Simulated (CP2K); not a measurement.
# C2H3ClO (SMILES CC(=O)Cl): revPBE-D3(BJ)/TZV2P-MOLOPT-PBE-GTH (core potential)

Wanted: a single-point energy of C2H3ClO. 

The calculation is run with CP2K 2026.2.

1 further run of the same task is left out (set aside as unsound or not needed).

**Experimental background.**

NIST CCCBDB quotes, for the gas: dipole moment 2.72 D.

The results are compared with them further down.

## 1. The system as given

C2H3ClO: 7 atoms, total charge 0, spin state singlet. As SMILES, `CC(=O)Cl`. The shape is that of a PBE0-D4/def2-TZVP optimisation.

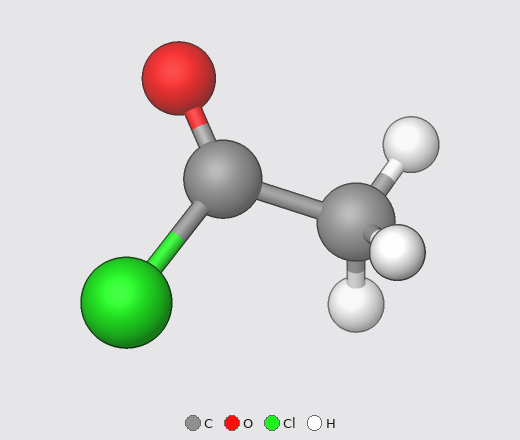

The structure, seen from a chosen angle (carbon grey, oxygen red, chlorine green, hydrogen white).

## 2. The energy at revPBE-D3(BJ)/TZV2P-MOLOPT-PBE-GTH (core potential)

qs.inp

```
&GLOBAL
    PROJECT qs
    RUN_TYPE ENERGY
    PRINT_LEVEL MEDIUM
&END GLOBAL

&FORCE_EVAL
    METHOD QS
    &DFT
        BASIS_SET_FILE_NAME BASIS_MOLOPT_UZH
        POTENTIAL_FILE_NAME POTENTIAL_UZH
        &QS
            METHOD GPW
            EPS_DEFAULT 1.0E-10
        &END QS
        ! real-space grids
        &MGRID
            CUTOFF 400
            REL_CUTOFF 50
            NGRIDS 4
        &END MGRID
        ! no periodic images
        &POISSON
            PERIODIC NONE
            POISSON_SOLVER MULTIPOLE
        &END POISSON
        &SCF
            SCF_GUESS ATOMIC
            EPS_SCF 1.0E-06
            MAX_SCF 150
            ADDED_MOS 5
            &DIAGONALIZATION
                ALGORITHM STANDARD
            &END DIAGONALIZATION
            &MIXING
                METHOD BROYDEN_MIXING
                ALPHA 0.4
                NBUFFER 4
            &END MIXING
        &END SCF
        &XC
            &XC_FUNCTIONAL
                &PBE
                    PARAMETRIZATION REVPBE
                &END PBE
            &END XC_FUNCTIONAL
            &VDW_POTENTIAL
                POTENTIAL_TYPE PAIR_POTENTIAL
                &PAIR_POTENTIAL
                    TYPE DFTD3(BJ)
                    PARAMETER_FILE_NAME dftd3.dat
                    REFERENCE_FUNCTIONAL revPBE
                    R_CUTOFF 15
                &END PAIR_POTENTIAL
            &END VDW_POTENTIAL
        &END XC
        &PRINT
            &MOMENTS
                PERIODIC F
                REFERENCE COM
                MAX_MOMENT 1
            &END MOMENTS
            &MO ON
                ENERGIES T
                OCCUPATION_NUMBERS T
                NDIGITS 6
                &EACH
                    QS_SCF 0
                &END EACH
                ADD_LAST NUMERIC
            &END MO
            &HIRSHFELD OFF
            &END HIRSHFELD
        &END PRINT
    &END DFT
    ! atoms, cell and kinds
    &SUBSYS
        ! box in angstrom
        &CELL
            ABC 9.3 9.7 8.8
            PERIODIC NONE
        &END CELL
        &COORD
            C      0.144710     0.666770     0.108700
            C      0.017280    -0.815930     0.021550
            O      0.681540    -1.630880     0.555040
            Cl    -1.337090    -1.306820    -1.047030
            H      0.973300     0.921250     0.767410
            H     -0.788440     1.089970     0.484050
            H      0.308710     1.075650    -0.889730
        &END COORD
        &TOPOLOGY
            &CENTER_COORDINATES
            &END CENTER_COORDINATES
        &END TOPOLOGY
        &KIND C
            BASIS_SET TZV2P-MOLOPT-PBE-GTH-q4
            POTENTIAL GTH-PBE-q4
        &END KIND
        &KIND O
            BASIS_SET TZV2P-MOLOPT-PBE-GTH-q6
            POTENTIAL GTH-PBE-q6
        &END KIND
        &KIND Cl
            BASIS_SET TZV2P-MOLOPT-PBE-GTH-q7
            POTENTIAL GTH-PBE-q7
        &END KIND
        &KIND H
            BASIS_SET TZV2P-MOLOPT-PBE-GTH-q1
            POTENTIAL GTH-PBE-q1
        &END KIND
    &END SUBSYS
&END FORCE_EVAL
```

The run is started by

```bash
$ OMP_NUM_THREADS=1 cp2k.psmp -i qs.inp -o qs.out
```

What it wrote:

```text
CP2K| version string:                                       CP2K version 2026.2
 CP2K| Input file name                                                    qs.inp

 GLOBAL| Basis set file name                                    BASIS_MOLOPT_UZH
 GLOBAL| Potential file name                                       POTENTIAL_UZH
 GLOBAL| Coordinate file name                                      __STD_INPUT__
 GLOBAL| Method name                                                        CP2K
 GLOBAL| Project name                                                         qs
 GLOBAL| Run type                                                         ENERGY
 GLOBAL| FFT library                                                       FFTW3
 GLOBAL| Diagonalization library                                       ScaLAPACK
 GLOBAL| Global print level                                               MEDIUM
 GLOBAL| Total number of message passing processes                             1
 GLOBAL| Number of threads for this process                                    1
 GLOBAL| CPU model name                                                  UNKNOWN

 CELL| Volume [angstrom^3]:                                           793.848000
 CELL| Vector a [angstrom]:       9.300     0.000     0.000   |a| =     9.300000
 CELL| Vector b [angstrom]:       0.000     9.700     0.000   |b| =     9.700000
 CELL| Vector c [angstrom]:       0.000     0.000     8.800   |c| =     8.800000
 CELL| Angle (b,c), alpha [degree]:                                    90.000000
 CELL| Angle (a,c), beta  [degree]:                                    90.000000
 CELL| Angle (a,b), gamma [degree]:                                    90.000000
 CELL| Numerically orthorhombic:                                             YES
 CELL| Periodicity                                                          NONE

 GENERATE|  Preliminary Number of Bonds generated:                             0
 GENERATE|  Achieved consistency in connectivity generation.

 PW_GRID| Information for grid number                                          1
 PW_GRID| Cutoff [a.u.]                                                     33.8
 PW_GRID| spherical cutoff:                                                   NO
 PW_GRID|   Bounds   1              0      49                Points:          50
 PW_GRID|   Bounds   2              0      49                Points:          50
 PW_GRID|   Bounds   3              0      49                Points:          50
 PW_GRID| Volume element (a.u.^3)  0.4286E-01     Volume (a.u.^3)      5357.1519
 PW_GRID| Grid span                                                    HALFSPACE

 DFT| Spin restricted Kohn-Sham (RKS) calculation                            RKS
 DFT| Multiplicity                                                             1
 DFT| Number of spin states                                                    1
 DFT| Charge                                                                   0
 DFT| Self-interaction correction (SIC)                                       NO
 DFT| Cutoffs: density                                              1.000000E-10
 DFT|          gradient                                             1.000000E-10
 DFT|          tau                                                  1.000000E-10
 DFT|          cutoff_smoothing_range                               0.000000E+00
 DFT| XC density smoothing                                                  NONE
 DFT| XC derivatives                                                          PW

 FUNCTIONAL| PBE:

 vdW POTENTIAL|                                                   Pair Potential
 vdW POTENTIAL|          DFT-D3 (Version 3.1)
 vdW POTENTIAL|          Potential Form: S. Grimme et al, JCP 132: 154104 (2010)
 vdW POTENTIAL|          BJ Damping: S. Grimme et al, JCC 32: 1456 (2011)
 vdW POTENTIAL|          Cutoff Radius [Bohr]:                             28.35
 vdW POTENTIAL|          s6 Scaling Factor:                               1.0000
 vdW POTENTIAL|          a1 Damping Factor:                               0.5238
 vdW POTENTIAL|          s8 Scaling Factor:                               2.3550
 vdW POTENTIAL|          a2 Damping Factor:                               3.5016
 vdW POTENTIAL|          Cutoff for CN calculation:                   0.1000E-05

 QS| Method:                                                                 GPW
 QS| Density plane wave grid type                        NON-SPHERICAL FULLSPACE
 QS| Number of grid levels:                                                    4
 QS| Density cutoff [a.u.]:                                                200.0
 QS| Multi grid cutoff [a.u.]: 1) grid level                               200.0
 QS|                           2) grid level                                66.7
 QS|                           3) grid level                                22.2
 QS|                           4) grid level                                 7.4
 QS| Grid level progression factor:                                          3.0
 QS| Relative density cutoff [a.u.]:                                        25.0
 QS| Interaction thresholds: eps_pgf_orb:                                1.0E-05
 QS|                         eps_filter_matrix:                          0.0E+00
 QS|                         eps_core_charge:                            1.0E-12
 QS|                         eps_rho_gspace:                             1.0E-10
 QS|                         eps_rho_rspace:                             1.0E-10
 QS|                         eps_gvg_rspace:                             1.0E-05
 QS|                         eps_ppl:                                    1.0E-02
[... 161 lines left out ...]
  Step     Update method      Time    Convergence         Total energy    Change
[... 1 line left out ...]
  Decoupling Energy:                                               0.0000335072
[... 1 line left out ...]
  Decoupling Energy:                                               0.0000478301
[... 1 line left out ...]
  Decoupling Energy:                                               0.0000367349
[... 1 line left out ...]
  Decoupling Energy:                                               0.0000640811
[... 1 line left out ...]
  Decoupling Energy:                                               0.0000964666
[... 1 line left out ...]
  Decoupling Energy:                                               0.0001316654
[... 1 line left out ...]
  Decoupling Energy:                                               0.0001592623
[... 1 line left out ...]
  Decoupling Energy:                                               0.0001807547
[... 1 line left out ...]
  Decoupling Energy:                                               0.0001885318
[... 1 line left out ...]
  Decoupling Energy:                                               0.0001899571
[... 1 line left out ...]
  Decoupling Energy:                                               0.0001902062
[... 1 line left out ...]
  Decoupling Energy:                                               0.0001902270
[... 1 line left out ...]
  Decoupling Energy:                                               0.0001901032
[... 1 line left out ...]
  Decoupling Energy:                                               0.0001899913
[... 1 line left out ...]
  Decoupling Energy:                                               0.0001899174
[... 1 line left out ...]
  Decoupling Energy:                                               0.0001898451
[... 1 line left out ...]
  Decoupling Energy:                                               0.0001898010
[... 1 line left out ...]
  Decoupling Energy:                                               0.0001897749
[... 1 line left out ...]
  Decoupling Energy:                                               0.0001897598
[... 1 line left out ...]
  Decoupling Energy:                                               0.0001897521
[... 1 line left out ...]
  Decoupling Energy:                                               0.0001897468
[... 1 line left out ...]
  Decoupling Energy:                                               0.0001897455
[... 2 lines left out ...]
  *** SCF run converged in    22 steps ***

  Electronic density on regular grids:        -24.0000000001       -0.0000000001
  Core density on regular grids:               23.9999999984       -0.0000000016
  Total charge density on r-space grids:       -0.0000000017
  Total charge density g-space grids:          -0.0000000017

  Overlap energy of the core charge distribution:               0.00000200700841
  Self energy of the core charge distribution:               -106.12568674030929
  Core Hamiltonian energy:                                     29.46678512361182
  Hartree energy:                                              43.44126816335855
  Exchange-correlation energy:                                -11.01362364912602
  Dispersion energy:                                           -0.01245580635574

  Total energy:                                               -44.24371090181226

 MO| EIGENVALUES AND OCCUPATION NUMBERS
 MO|
 MO|  Index      Eigenvalue [a.u.]        Eigenvalue [eV]             Occupation
 MO|      1              -1.014482             -27.605472               2.000000
 MO|      2              -0.785078             -21.363063               2.000000
 MO|      3              -0.698850             -19.016669               2.000000
[... 13 lines of this table left out ...]
 MO|     17               0.096917               2.637232               0.000000
 MO| Sum:                                                              24.000000
 MO| E(Fermi):           -0.256244 a.u.         -6.972749 eV
 MO| Band gap:            0.180471 a.u.          4.910867 eV

 !-----------------------------------------------------------------------------!
                     Mulliken Population Analysis

 #  Atom  Element  Kind  Atomic population                           Net charge
       1     C        1          3.924866                              0.075134
       2     C        1          3.295882                              0.704118
       3     O        2          6.521598                             -0.521598
       4     Cl       3          7.284004                             -0.284004
       5     H        4          1.017966                             -0.017966
       6     H        4          0.977713                              0.022287
       7     H        4          0.977970                              0.022030
 # Total charge                             24.000000                 -0.000000

 !-----------------------------------------------------------------------------!

 ELECTRIC/MAGNETIC MOMENTS
  Reference Point [Bohr]              8.31109272      7.96452484      7.94559391
  Charges
    Electronic=    -24.00000000    Core=    24.00000000    Total=    -0.00000000
  Dipoles are based on the traditional operator.
  Dipole moment [Debye]
    X=  0.8307588E-01 Y=  0.2728440E+01 Z=  0.4211363E-01  Total=      2.7300291

 ENERGY| Total FORCE_EVAL ( QS ) energy [hartree]            -44.243710901812264

 MEMORY| Estimated peak process memory [MiB]                                1009

 -------------------------------------------------------------------------------
 ----                             MULTIGRID INFO                            ----
 -------------------------------------------------------------------------------
 count for grid        1:          46403          cutoff [a.u.]          200.00
 count for grid        2:          32082          cutoff [a.u.]           66.67
 count for grid        3:          14524          cutoff [a.u.]           22.22
 count for grid        4:           5574          cutoff [a.u.]            7.41
 total gridlevel count  :          98583

 -------------------------------------------------------------------------------
 -                                                                             -
 -                                T I M I N G                                  -
 -                                                                             -
 -------------------------------------------------------------------------------
 SUBROUTINE                       CALLS  ASD         SELF TIME        TOTAL TIME
                                MAXIMUM       AVERAGE  MAXIMUM  AVERAGE  MAXIMUM
 CP2K                                 1  1.0    0.078    0.078   19.886   19.886
 qs_energies                          1  2.0    0.000    0.000   19.432   19.432
 scf_env_do_scf                       1  3.0    0.000    0.000   19.065   19.065
 scf_env_do_scf_inner_loop           22  4.0    0.002    0.002   19.065   19.065
 qs_ks_update_qs_env                 22  5.0    0.000    0.000   14.766   14.766
 rebuild_ks_matrix                   22  6.0    0.000    0.000   14.764   14.764
 qs_ks_build_kohn_sham_matrix        22  7.0    0.002    0.002   14.764   14.764
 qs_vxc_create                       22  8.0    0.000    0.000   11.234   11.234
 xc_vxc_pw_create                    22  9.0    0.149    0.149   11.234   11.234
 fft_wrap_pw1pw2                    401 10.1    0.006    0.006    8.946    8.946
 fft_wrap_pw1pw2_200                266 11.4    0.071    0.071    8.649    8.649
 xc_rho_set_and_dset_create          22 10.0    0.099    0.099    7.415    7.415
 fft3d_s                            402 12.1    5.459    5.459    5.469    5.469
 xc_functional_eval                  22 11.0    0.000    0.000    5.283    5.283
 pbe_lda_eval                        22 12.0    5.283    5.283    5.283    5.283
 -------------------------------------------------------------------------------

 -------------------------------------------------------------------------------
```

Run time: 20 s. Hardware: 1 thread of Arm Neoverse V2, shared host; peak memory 0.98 GiB.

## 3. Results

Level: revPBE-D3(BJ)/TZV2P-MOLOPT-PBE-GTH (core potential).

```
         quantity          value
     total energy   -44.24371 Eh
    dipole moment         2.73 D
      HOMO energy       -6.97 eV
      LUMO energy       -2.06 eV
    HOMO–LUMO gap        4.91 eV
dispersion energy  -32.70 kJ/mol
```

**Reading.** Experiment gives 2.72 D for the dipole moment (NIST CCCBDB), so the computed value is 0.01 D (0.4 %) too high.
